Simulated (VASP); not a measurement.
# The band structure of In₂Au, by element

In₂Au, cubic, space group Fm3̄m (No. 225); a = 6.671 Å. An LDA calculation by VASP (8 × 8 × 8 k-points). The size of the dots shows how much of each state lies on each element, as shares of the weight projected on atoms.

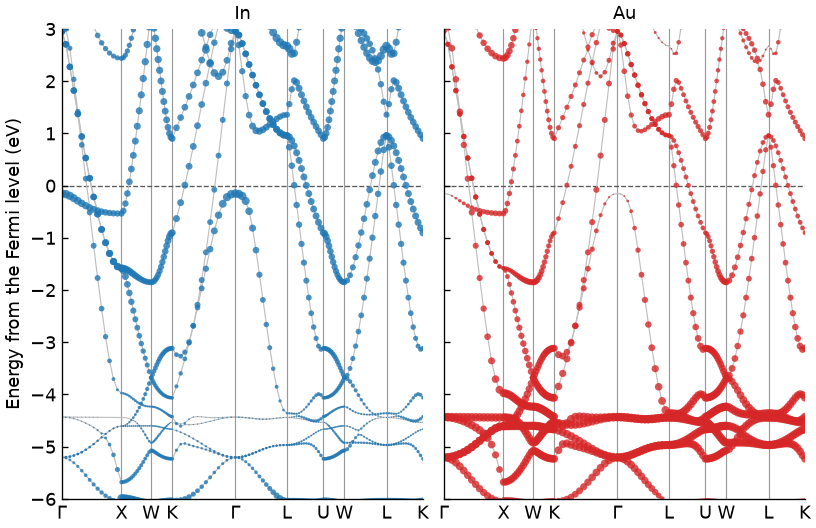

Within 0.3 eV of the Fermi level the states on these lines have 73 % of their weight on In and 27 % on Au. Spin–orbit coupling is left out; with Au and In in the crystal it would split and shift some of these bands, gaps included.

Run time: 36 s on 4 MPI ranks of Intel Xeon Platinum 8559C (Emerald Rapids), shared host (VASP, SCF and bands, LDA, In2Au, 3 atoms, k-mesh 8×8×8, cutoff 400 eV).
